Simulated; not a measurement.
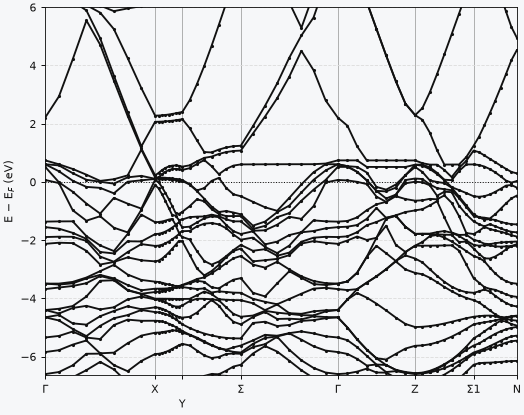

Band structure. Energies are counted from the Fermi level. The path runs straight from each named point to the next.

Which Bravais lattice do the labels of the path belong to?

A body-centred tetragonal lattice: the path Γ–X–Y–Σ–Γ–Z–Σ1–N runs through the special points of its Brillouin zone.

The material is RhPt₃, space group I4/mmm, 4 atoms in the primitive cell; a = 3.912 Å, c = 7.857 Å (tetragonal axes).

Level of theory: r2SCAN, all-electron LAPW, no spin polarisation, no spin-orbit coupling, 10×10×10 k mesh, Fermi-Dirac smearing of 0.05 eV.

Is there a gap at the Fermi level?

A metal: bands cross the Fermi level along this path.

Spin-orbit coupling is left out, which matters for Pt. With so many states at the Fermi level a magnetic or distorted state may lie lower. The cell comes from a database of computed structures, and whether it is the stable form of this composition wasn't checked. Bands are joined in order of energy, so crossings between the computed points show as kinks or gaps. In reduced coordinates of the cell that was run, X is (0.5, −0.5, 0), Y is (0.5, −0.5, 0.124), Σ is (0.312, −0.312, 0.312), Z is (0.5, 0.5, −0.5), Σ1 is (0.688, 0.312, −0.312) and N is (0.5, 0, 0).

Timing: the r2SCAN band structure behind this (4 atoms in its input) needed 2.8 min of wall time on 2 threads of Arm Neoverse V1, with a peak memory of 1.5 GiB. Launch command: `dft run input.yaml --threads 2 --pin off --max-ram 8192MiB --backend cpu --events-out ev --progress --plain --runs-dir out`. The host was shared with other jobs. The program was a development build.
